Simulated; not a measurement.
# Geometry relaxation, with input and output: HfSi₃N₄ (part 1 of 3)

The run: geometry relaxation of HfSi₃N₄ (Pmm2, 8 atoms in the cell). Method and program: DFT PBEsol, scalar-relativistic, plane waves, PAW, no spin polarisation.

The structure derives from a Materials Project entry. It belongs to a series of runs on one base structure; here: 3 of 4 Hf sites taken by Si, cell and atoms relaxed.

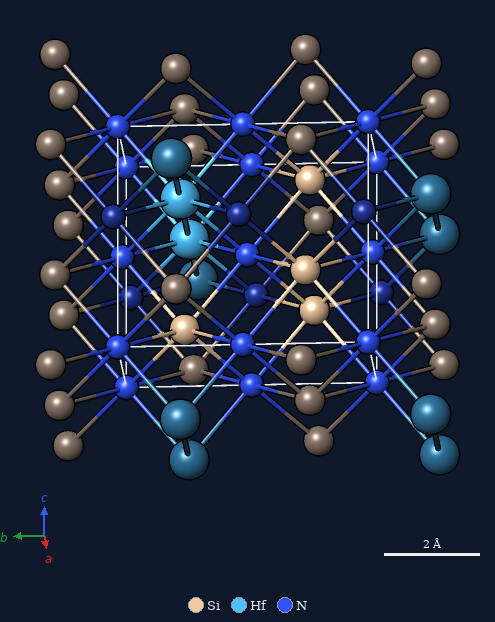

Figure 1. The input geometry (ball-and-stick view of the cell of the calculation, seen at an oblique angle; neighbours outside the cell are drawn fainter). An atom can appear more than once, as a periodic image.

### Input
```yaml
crystal:
  lattice:
    - [-2.8238382546, 0.0, 0.0]
    - [0.0, 0.0, -5.3085125458]
    - [0.0, -4.8910313293, 0.0]
  atoms:
    - { symbol: Si, position: [0.0, 0.25, 0.3333333333] }
    - { symbol: Si, position: [0.5, 0.25, 0.8333333333] }
    - { symbol: Si, position: [0.5, 0.75, 0.1666666667] }
    - { symbol: Hf, position: [0.0, 0.75, 0.6666666667] }
    - { symbol: "N", position: [0.5, 0.0, 0.5] }
    - { symbol: "N", position: [0.0, 0.0, 1.0] }
    - { symbol: "N", position: [0.5, 0.5, 0.5] }
    - { symbol: "N", position: [0.0, 0.5, 1.0] }
basis:
  ecutwfc: 420
kpoints:
  mp_grid: { grid: [12, 8, 8] }
hamiltonian:
  xc: pbesol
scf:
  occupations: { method: gaussian, width: 0.1 }
output:
  forces: true
  stress: true
  eigenvalues: true
  write_density: true
  write_potential: true
  elf: true
  volumetric_format: npy
relax:
  adjacent_minimum: "off"
  f_tol: 0.015
  max_steps: 60
  cell: { stress_tol: 0.15 }
```

Run on 1 thread of Arm Neoverse V2, 24 GiB of memory available, shared host.

Run as:
```bash
dft run input.yaml --threads 1 --pin off --max-ram 2560MiB --backend cpu --events-out ev --progress --plain --runs-dir out
```

### The program's output
```
Engine: dft, aarch64-unknown-linux-gnu
Pseudopotentials: kind: paw
Pseudopotential: Si, paw, valence charge 4, recommended cutoff 420 eV (normal), Si.paw
Pseudopotential: Hf, paw, valence charge 26, recommended cutoff 420 eV (normal), Hf.paw
Pseudopotential: N, paw, valence charge 5, recommended cutoff 420 eV (normal), N.paw
Functional definition: PBEsol
  exchange = pbesol_x
  correlation = pbesol_c
Crystal: 8 atoms, lattice volume = 73.318 Å³
Basis set: ecut = 420 eV, 1437 PW (Γ), exchange–correlation on 40×72×72 points (8 copies of the dense FFT grid, shifted against one another)
Bands: 37, of which v1, the nominal top of the filled ones, is band 29 counted from 1 (28 counted from 0)
Symmetry: 4 space group operations
Space group: Pmm2 (ITA 25), of the structure as read, at distance tolerance 4.2e-5 Å
k-points: 175 of 768 (time reversal used)
Non-local potential: Si, projectors of the file, l = 0: 2, l = 1: 2, l = 2: 2
Non-local potential: Hf, projectors of the file, l = 0: 3, l = 1: 2, l = 2: 2, l = 3: 3
Non-local potential: N, projectors of the file, l = 0: 2, l = 1: 2, l = 2: 1
PAW form: soft (Blöchl's): semilocal exchange-correlation on the pseudo side does not see the compensation charge
PAW frozen core: Si, regenerated for the run's functional, and the local potential with it (the file was generated under x = pbe(κ = 0.804, μ = 0.2195149727645171), c = pbe(β = 0.06672455060314922))
PAW frozen core: Hf, regenerated for the run's functional, and the local potential with it (the file was generated under x = pbe(κ = 0.804, μ = 0.2195149727645171), c = pbe(β = 0.06672455060314922))
PAW frozen core: N, regenerated for the run's functional, and the local potential with it (the file was generated under x = pbe(κ = 0.804, μ = 0.2195149727645171), c = pbe(β = 0.06672455060314922))
PAW one-centre angular grid: Si, 110 points (default); XC on 64 Gauss nodes
PAW one-centre angular grid: Hf, 590 points (default); XC on 64 Gauss nodes
PAW one-centre angular grid: N, 110 points (default); XC on 64 Gauss nodes
Initial density: superposition of atomic densities (neutral atoms: chi_scale 0, normalization atom), corrected by the library's trained network
Initial wavefunctions: pseudopotential atomic-orbital guess
Functional: x = pbesol(κ = 0.804, μ = 0.12345679012345678), c = pbesol(β = 0.046)
SCF iter   1: F=—  HF=-18976.853035 eV  |F-HF|=—  |Δ(HF+E_count)|=         —  Δρ=1.81e-2  dr2=3.63e-1  ethr=1.77e-3  ⟨swp⟩=6.3  Hψ=28447  notcnv=0  defer=2
preconditioner: auto → Kerker (q_TF=auto, 2.624 Å⁻¹)  [metal: Δε(μ)=0.014 eV  Ē_g=14.908 eV  σ=0.100 eV  W_gap=0.08  n_scr=22 (ndim 8)  ℏωp=32.5 eV  f_vac=0.000  D(μ)=1.93/eV (n_scr^D=8)]
SCF iter   2: F=—  HF=-18976.791649 eV  |F-HF|=—  |Δ(HF+E_count)|=   6.14e-2  Δρ=7.07e-3  dr2=7.16e-2  ethr=6.26e-4  ⟨swp⟩=2.0  Hψ=8640  notcnv=0  defer=305
SCF iter   3: F=—  HF=-18976.779300 eV  |F-HF|=—  |Δ(HF+E_count)|=   1.23e-2  Δρ=2.04e-3  dr2=6.83e-3  ethr=1.23e-4  ⟨swp⟩=2.8  Hψ=9395  notcnv=0  defer=305
SCF iter   4: F=—  HF=-18976.778368 eV  |F-HF|=—  |Δ(HF+E_count)|=   9.32e-4  Δρ=9.91e-4  dr2=7.30e-4  ethr=1.18e-5  ⟨swp⟩=2.0  Hψ=11111  notcnv=0  defer=305
SCF iter   5: F=—  HF=-18976.777853 eV  |F-HF|=—  |Δ(HF+E_count)|=   5.15e-4  Δρ=4.06e-4  dr2=1.33e-4  ethr=1.26e-6  ⟨swp⟩=2.1  Hψ=11059  notcnv=0  defer=306
SCF iter   6: F=—  HF=-18976.777807 eV  |F-HF|=—  |Δ(HF+E_count)|=   4.60e-5  Δρ=7.20e-5  dr2=7.32e-6  ethr=2.29e-7  ⟨swp⟩=2.0  Hψ=9692  notcnv=0  defer=306
SCF iter   7: F=—  HF=-18976.777886 eV  |F-HF|=—  |Δ(HF+E_count)|=   7.89e-5  Δρ=3.95e-5  dr2=8.91e-7  ethr=1.26e-8  ⟨swp⟩=2.0  Hψ=11425  notcnv=0  defer=405
SCF iter   8: F=—  HF=-18976.777886 eV  |F-HF|=—  |Δ(HF+E_count)|=   3.56e-7  Δρ=1.88e-5  dr2=4.10e-7  ethr=1.54e-9  ⟨swp⟩=2.0  Hψ=11123  notcnv=0  defer=414
SCF iter   9: F=-18976.777886 eV  HF=-18976.777886 eV  |F-HF|=4.40e-9  |Δ(HF+E_count)|=   7.70e-8  Δρ=3.02e-6  dr2=7.54e-9  ethr=1.72e-10  ⟨swp⟩=11.9  Hψ=47795  notcnv=0
SCF 1 converged in 9 iterations: F = -18976.777886 eV  dr2 = 7.54e-9
  greatest PAW one-centre occupation: 0.998 electrons in one spin orbital (limit 2), on the Hf atom at site 3 (counted from 0), in its partial waves of l = 0
relax step   1: F+E_penalty+E_count = -18976.77788569 eV  Δ(F+E_penalty+E_count) = +0.000e0 eV  max|allowed force component| = 2.721e0 eV/Å  Δτ_max = 0.0000 Å  P = +13.264 GPa  Ω = 73.318 Å³  (9 SCF iters, dr2 threshold 1.00e-7 eV, accepted)
Crystal: 8 atoms, lattice volume = 75.598 Å³
Basis set: ecut = 420 eV, 1475 PW (Γ), exchange–correlation on 40×72×72 points (8 copies of the dense FFT grid, shifted against one another)
Initial density: handed on by an earlier stage of this run
Initial wavefunctions: those handed on with the density
iter 1 solved again at ethr=3.72e-4 eV; its pass at ethr=3.10e-3 eV (dr2=2.16e-1 eV) is discarded
SCF iter   1: F=—  HF=-18977.593047 eV  |F-HF|=—  |Δ(HF+E_count)|=         —  Δρ=1.43e-2  dr2=2.12e-1  ethr=3.72e-4  ⟨swp⟩=1.0  Hψ=35087  notcnv=0
preconditioner: auto → Kerker (q_TF=auto, 2.610 Å⁻¹)  [metal: Δε(μ)=0.009 eV  Ē_g=14.647 eV  σ=0.100 eV  W_gap=0.05  n_scr=22 (ndim 8)  ℏωp=32.0 eV  f_vac=0.000  D(μ)=1.73/eV (n_scr^D=8)]
SCF iter   2: F=—  HF=-18977.558648 eV  |F-HF|=—  |Δ(HF+E_count)|=   3.44e-2  Δρ=8.11e-3  dr2=6.67e-2  ethr=3.66e-4  ⟨swp⟩=1.4  Hψ=6584  notcnv=0
SCF iter   3: F=—  HF=-18977.541829 eV  |F-HF|=—  |Δ(HF+E_count)|=   1.68e-2  Δρ=2.16e-3  dr2=5.26e-3  ethr=1.15e-4  ⟨swp⟩=2.0  Hψ=10879  notcnv=0
SCF iter   4: F=—  HF=-18977.539494 eV  |F-HF|=—  |Δ(HF+E_count)|=   2.33e-3  Δρ=7.81e-4  dr2=5.33e-4  ethr=9.07e-6  ⟨swp⟩=2.0  Hψ=11597  notcnv=0
SCF iter   5: F=—  HF=-18977.539492 eV  |F-HF|=—  |Δ(HF+E_count)|=   2.75e-6  Δρ=3.72e-4  dr2=8.87e-5  ethr=9.19e-7  ⟨swp⟩=2.3  Hψ=10588  notcnv=0
SCF iter   6: F=—  HF=-18977.539469 eV  |F-HF|=—  |Δ(HF+E_count)|=   2.28e-5  Δρ=1.49e-4  dr2=2.13e-5  ethr=1.53e-7  ⟨swp⟩=2.0  Hψ=9438  notcnv=0
SCF iter   7: F=—  HF=-18977.539465 eV  |F-HF|=—  |Δ(HF+E_count)|=   3.93e-6  Δρ=4.27e-5  dr2=1.82e-6  ethr=3.67e-8  ⟨swp⟩=2.4  Hψ=9031  notcnv=0
SCF iter   8: F=-18977.539464 eV  HF=-18977.539465 eV  |F-HF|=2.90e-7  |Δ(HF+E_count)|=   2.80e-7  Δρ=1.68e-5  dr2=3.21e-7  ethr=1.38e-9  ⟨swp⟩=11.3  Hψ=47909  notcnv=0
SCF 2 converged in 8 iterations: F = -18977.539464 eV  dr2 = 3.21e-7
  Residual-converged pass: ⟨swp⟩=1.0  Hψ=7176  notcnv=0  max |occ|·‖R‖ = 7.1e-9 eV (tolerance 1.0e-8 eV)  dr2=3.21e-7  dr2_onsite=1.37e-7  max |Δocc| = 1.5e-10
  greatest PAW one-centre occupation: 0.998 electrons in one spin orbital (limit 2), on the Hf atom at site 3 (counted from 0), in its partial waves of l = 3
relax step   2: F+E_penalty+E_count = -18977.53946422 eV  Δ(F+E_penalty+E_count) = -7.616e-1 eV  max|allowed force component| = 1.693e0 eV/Å  Δτ_max = 0.0881 Å  P = -1.192 GPa  Ω = 75.598 Å³  energy of the carried Pulay correction = -7.547e-3 eV  (8 SCF iters, dr2 threshold 8.00e-7 eV, accepted)
Crystal: 8 atoms, lattice volume = 73.546 Å³
iter 1 solved again at ethr=1.35e-3 eV; its pass at ethr=3.10e-3 eV (dr2=7.85e-1 eV) is discarded
SCF iter   1: F=—  HF=-18978.070929 eV  |F-HF|=—  |Δ(HF+E_count)|=         —  Δρ=2.84e-2  dr2=7.77e-1  ethr=1.35e-3  ⟨swp⟩=1.0  Hψ=36012  notcnv=0
preconditioner: auto → Kerker (q_TF=auto, 2.622 Å⁻¹)  [metal: Δε(μ)=0.023 eV  Ē_g=15.052 eV  σ=0.100 eV  W_gap=0.13  n_scr=22 (ndim 8)  ℏωp=32.4 eV  f_vac=0.000  D(μ)=1.29/eV (n_scr^D=8)]
SCF iter   2: F=—  HF=-18977.940332 eV  |F-HF|=—  |Δ(HF+E_count)|=   1.31e-1  Δρ=1.54e-2  dr2=2.85e-1  ethr=1.34e-3  ⟨swp⟩=2.0  Hψ=7832  notcnv=0
SCF iter   3: F=—  HF=-18977.872149 eV  |F-HF|=—  |Δ(HF+E_count)|=   6.82e-2  Δρ=4.76e-3  dr2=2.69e-2  ethr=4.91e-4  ⟨swp⟩=2.1  Hψ=8413  notcnv=0  defer=4
SCF iter   4: F=—  HF=-18977.865970 eV  |F-HF|=—  |Δ(HF+E_count)|=   6.18e-3  Δρ=1.26e-3  dr2=1.49e-3  ethr=4.64e-5  ⟨swp⟩=2.0  Hψ=11168  notcnv=0  defer=7
SCF iter   5: F=—  HF=-18977.865396 eV  |F-HF|=—  |Δ(HF+E_count)|=   5.73e-4  Δρ=7.68e-4  dr2=5.03e-4  ethr=2.57e-6  ⟨swp⟩=2.0  Hψ=11251  notcnv=0  defer=7
SCF iter   6: F=—  HF=-18977.865250 eV  |F-HF|=—  |Δ(HF+E_count)|=   1.46e-4  Δρ=3.16e-4  dr2=1.30e-4  ethr=8.67e-7  ⟨swp⟩=2.2  Hψ=10388  notcnv=0  defer=7
SCF iter   7: F=—  HF=-18977.865212 eV  |F-HF|=—  |Δ(HF+E_count)|=   3.88e-5  Δρ=1.11e-4  dr2=1.13e-5  ethr=2.25e-7  ⟨swp⟩=2.0  Hψ=9807  notcnv=0  defer=7
SCF iter   8: F=—  HF=-18977.865207 eV  |F-HF|=—  |Δ(HF+E_count)|=   4.29e-6  Δρ=2.78e-5  dr2=1.21e-6  ethr=1.95e-8  ⟨swp⟩=2.0  Hψ=10924  notcnv=0  defer=7
SCF iter   9: F=-18977.865207 eV  HF=-18977.865207 eV  |F-HF|=3.72e-8  |Δ(HF+E_count)|=   4.07e-7  Δρ=6.17e-6  dr2=5.91e-8  ethr=1.38e-9  ⟨swp⟩=13.5  Hψ=50187  notcnv=0
the search or the solves at the SCF's close seem to have found levels that the self-consistency loop had missed (the run counts 1). By its estimate they hold under 1e-12 electrons; where the run keeps them, the occupations were computed again with them
SCF 3 converged in 9 iterations: F = -18977.865207 eV  dr2 = 5.91e-8
  Residual-converged pass: ⟨swp⟩=1.0  Hψ=7176  notcnv=0  max |occ|·‖R‖ = 7.1e-9 eV (tolerance 1.0e-8 eV)  dr2=5.91e-8  dr2_onsite=2.14e-8  max |Δocc| = 1.1e-10
relax step   3: F+E_penalty+E_count = -18977.86520696 eV  Δ(F+E_penalty+E_count) = -3.257e-1 eV  max|allowed force component| = 1.781e0 eV/Å  Δτ_max = 0.1734 Å  P = +5.789 GPa  Ω = 73.546 Å³  energy of the carried Pulay correction = -7.624e-4 eV  (9 SCF iters, dr2 threshold 8.00e-7 eV, accepted)
Crystal: 8 atoms, lattice volume = 74.931 Å³
Basis set: ecut = 420 eV, 1483 PW (Γ), exchange–correlation on 40×72×72 points (8 copies of the dense FFT grid, shifted against one another)
iter 1 solved again at ethr=1.04e-4 eV; its pass at ethr=3.10e-3 eV (dr2=6.04e-2 eV) is discarded
SCF iter   1: F=—  HF=-18978.449595 eV  |F-HF|=—  |Δ(HF+E_count)|=         —  Δρ=9.07e-3  dr2=6.17e-2  ethr=1.04e-4  ⟨swp⟩=1.1  Hψ=36494  notcnv=0
preconditioner: auto → Kerker (q_TF=auto, 2.614 Å⁻¹)  [metal: Δε(μ)=0.006 eV  Ē_g=14.830 eV  σ=0.100 eV  W_gap=0.03  n_scr=20 (ndim 8)  ℏωp=32.1 eV  f_vac=0.000  D(μ)=1.38/eV (n_scr^D=8)]
SCF iter   2: F=—  HF=-18978.439355 eV  |F-HF|=—  |Δ(HF+E_count)|=   1.02e-2  Δρ=5.24e-3  dr2=2.20e-2  ethr=1.04e-4  ⟨swp⟩=1.0  Hψ=6475  notcnv=0
SCF iter   3: F=—  HF=-18978.433823 eV  |F-HF|=—  |Δ(HF+E_count)|=   5.53e-3  Δρ=1.28e-3  dr2=1.33e-3  ethr=3.79e-5  ⟨swp⟩=2.4  Hψ=9329  notcnv=0
SCF iter   4: F=—  HF=-18978.433527 eV  |F-HF|=—  |Δ(HF+E_count)|=   2.96e-4  Δρ=3.34e-4  dr2=1.04e-4  ethr=2.29e-6  ⟨swp⟩=2.1  Hψ=10514  notcnv=0
SCF iter   5: F=—  HF=-18978.433725 eV  |F-HF|=—  |Δ(HF+E_count)|=   1.98e-4  Δρ=1.18e-4  dr2=1.13e-5  ethr=1.78e-7  ⟨swp⟩=2.0  Hψ=11539  notcnv=0
SCF iter   6: F=—  HF=-18978.433715 eV  |F-HF|=—  |Δ(HF+E_count)|=   1.04e-5  Δρ=5.03e-5  dr2=2.47e-6  ethr=1.94e-8  ⟨swp⟩=3.0  Hψ=12620  notcnv=0
SCF iter   7: F=-18978.433714 eV  HF=-18978.433714 eV  |F-HF|=2.23e-7  |Δ(HF+E_count)|=   9.66e-7  Δρ=1.65e-5  dr2=3.15e-7  ethr=1.38e-9  ⟨swp⟩=12.6  Hψ=63451  notcnv=0
SCF 4 converged in 7 iterations: F = -18978.433714 eV  dr2 = 3.15e-7
relax step   4: F+E_penalty+E_count = -18978.43371360 eV  Δ(F+E_penalty+E_count) = -5.685e-1 eV  max|allowed force component| = 9.990e-1 eV/Å  Δτ_max = 0.0718 Å  P = -1.510 GPa  Ω = 74.931 Å³  energy of the carried Pulay correction = -5.364e-3 eV  (7 SCF iters, dr2 threshold 8.00e-7 eV, accepted)
Crystal: 8 atoms, lattice volume = 75.263 Å³
Basis set: ecut = 420 eV, 1469 PW (Γ), exchange–correlation on 40×72×72 points (8 copies of the dense FFT grid, shifted against one another)
iter 1 solved again at ethr=2.90e-4 eV; its pass at ethr=3.10e-3 eV (dr2=1.68e-1 eV) is discarded
SCF iter   1: F=—  HF=-18978.615273 eV  |F-HF|=—  |Δ(HF+E_count)|=         —  Δρ=1.56e-2  dr2=1.70e-1  ethr=2.90e-4  ⟨swp⟩=2.1  Hψ=41068  notcnv=0
preconditioner: auto → Kerker (q_TF=auto, 2.612 Å⁻¹)  [metal: Δε(μ)=0.024 eV  Ē_g=14.801 eV  σ=0.100 eV  W_gap=0.13  n_scr=20 (ndim 8)  ℏωp=32.0 eV  f_vac=0.000  D(μ)=0.75/eV (n_scr^D=2)]
SCF iter   2: F=—  HF=-18978.584045 eV  |F-HF|=—  |Δ(HF+E_count)|=   3.12e-2  Δρ=9.00e-3  dr2=5.66e-2  ethr=2.90e-4  ⟨swp⟩=1.6  Hψ=8001  notcnv=0
SCF iter   3: F=—  HF=-18978.571238 eV  |F-HF|=—  |Δ(HF+E_count)|=   1.28e-2  Δρ=1.73e-3  dr2=1.99e-3  ethr=9.75e-5  ⟨swp⟩=2.0  Hψ=10634  notcnv=0
SCF iter   4: F=—  HF=-18978.569594 eV  |F-HF|=—  |Δ(HF+E_count)|=   1.64e-3  Δρ=9.40e-4  dr2=5.87e-4  ethr=3.43e-6  ⟨swp⟩=3.0  Hψ=13841  notcnv=0  defer=1
SCF iter   5: F=—  HF=-18978.569224 eV  |F-HF|=—  |Δ(HF+E_count)|=   3.70e-4  Δρ=3.56e-4  dr2=9.10e-5  ethr=1.01e-6  ⟨swp⟩=2.2  Hψ=11742  notcnv=0  defer=1
SCF iter   6: F=—  HF=-18978.569203 eV  |F-HF|=—  |Δ(HF+E_count)|=   2.11e-5  Δρ=9.98e-5  dr2=1.20e-5  ethr=1.57e-7  ⟨swp⟩=2.6  Hψ=11754  notcnv=0  defer=1
SCF iter   7: F=—  HF=-18978.569201 eV  |F-HF|=—  |Δ(HF+E_count)|=   2.41e-6  Δρ=4.19e-5  dr2=1.56e-6  ethr=2.08e-8  ⟨swp⟩=2.2  Hψ=10860  notcnv=0  defer=1
SCF iter   8: F=-18978.569200 eV  HF=-18978.569200 eV  |F-HF|=1.36e-7  |Δ(HF+E_count)|=   4.26e-7  Δρ=1.06e-5  dr2=1.68e-7  ethr=1.38e-9  ⟨swp⟩=13.4  Hψ=65092  notcnv=0
the search or the solves at the SCF's close seem to have found levels that the self-consistency loop had missed (the run counts 1). By its estimate they hold under 1e-12 electrons; where the run keeps them, the occupations were computed again with them
SCF 5 converged in 8 iterations: F = -18978.569200 eV  dr2 = 1.68e-7
  Residual-converged pass: ⟨swp⟩=1.0  Hψ=7180  notcnv=0  max |occ|·‖R‖ = 7.1e-9 eV (tolerance 1.0e-8 eV)  dr2=1.68e-7  dr2_onsite=9.95e-9  max |Δocc| = 4.4e-11
relax step   5: F+E_penalty+E_count = -18978.56920034 eV  Δ(F+E_penalty+E_count) = -1.355e-1 eV  max|allowed force component| = 7.033e-1 eV/Å  Δτ_max = 0.1482 Å  P = +1.636 GPa  Ω = 75.263 Å³  energy of the carried Pulay correction = -6.452e-3 eV  (8 SCF iters, dr2 threshold 8.00e-7 eV, accepted)
Crystal: 8 atoms, lattice volume = 75.460 Å³
Basis set: ecut = 420 eV, 1493 PW (Γ), exchange–correlation on 40×72×72 points (8 copies of the dense FFT grid, shifted against one another)
iter 1 solved again at ethr=6.95e-5 eV; its pass at ethr=3.10e-3 eV (dr2=4.03e-2 eV) is discarded
SCF iter   1: F=—  HF=-18978.719430 eV  |F-HF|=—  |Δ(HF+E_count)|=         —  Δρ=7.34e-3  dr2=3.93e-2  ethr=6.95e-5  ⟨swp⟩=1.7  Hψ=37144  notcnv=0
preconditioner: auto → Kerker (q_TF=auto, 2.611 Å⁻¹)  [metal: Δε(μ)=0.011 eV  Ē_g=14.865 eV  σ=0.100 eV  W_gap=0.06  n_scr=24 (ndim 8)  ℏωp=32.0 eV  f_vac=0.000  D(μ)=1.02/eV (n_scr^D=4)]
SCF iter   2: F=—  HF=-18978.713085 eV  |F-HF|=—  |Δ(HF+E_count)|=   6.35e-3  Δρ=4.26e-3  dr2=1.48e-2  ethr=6.77e-5  ⟨swp⟩=1.1  Hψ=6577  notcnv=0
SCF iter   3: F=—  HF=-18978.709316 eV  |F-HF|=—  |Δ(HF+E_count)|=   3.77e-3  Δρ=7.06e-4  dr2=3.04e-4  ethr=2.56e-5  ⟨swp⟩=2.0  Hψ=9801  notcnv=0
SCF iter   4: F=—  HF=-18978.709319 eV  |F-HF|=—  |Δ(HF+E_count)|=   3.31e-6  Δρ=3.03e-4  dr2=5.98e-5  ethr=5.24e-7  ⟨swp⟩=2.0  Hψ=11582  notcnv=0
SCF iter   5: F=—  HF=-18978.709296 eV  |F-HF|=—  |Δ(HF+E_count)|=   2.31e-5  Δρ=1.26e-4  dr2=1.69e-5  ethr=1.03e-7  ⟨swp⟩=2.1  Hψ=11580  notcnv=0
SCF iter   6: F=—  HF=-18978.709290 eV  |F-HF|=—  |Δ(HF+E_count)|=   6.56e-6  Δρ=4.77e-5  dr2=1.74e-6  ethr=2.92e-8  ⟨swp⟩=2.0  Hψ=11143  notcnv=0
SCF iter   7: F=-18978.709289 eV  HF=-18978.709290 eV  |F-HF|=2.86e-7  |Δ(HF+E_count)|=   2.53e-7  Δρ=1.87e-5  dr2=4.35e-7  ethr=1.38e-9  ⟨swp⟩=13.1  Hψ=58511  notcnv=0
SCF 6 converged in 7 iterations: F = -18978.709289 eV  dr2 = 4.35e-7
relax step   6: F+E_penalty+E_count = -18978.70928924 eV  Δ(F+E_penalty+E_count) = -1.401e-1 eV  max|allowed force component| = 2.097e-1 eV/Å  Δτ_max = 0.0618 Å  P = -1.363 GPa  Ω = 75.460 Å³  energy of the carried Pulay correction = -7.097e-3 eV  (7 SCF iters, dr2 threshold 8.00e-7 eV, accepted)
```

Timing: the PBEsol cell relaxation behind this (8 atoms in its input) took 11 min of wall time on one thread of Arm Neoverse V2. The machine was shared, and the program was a development build.
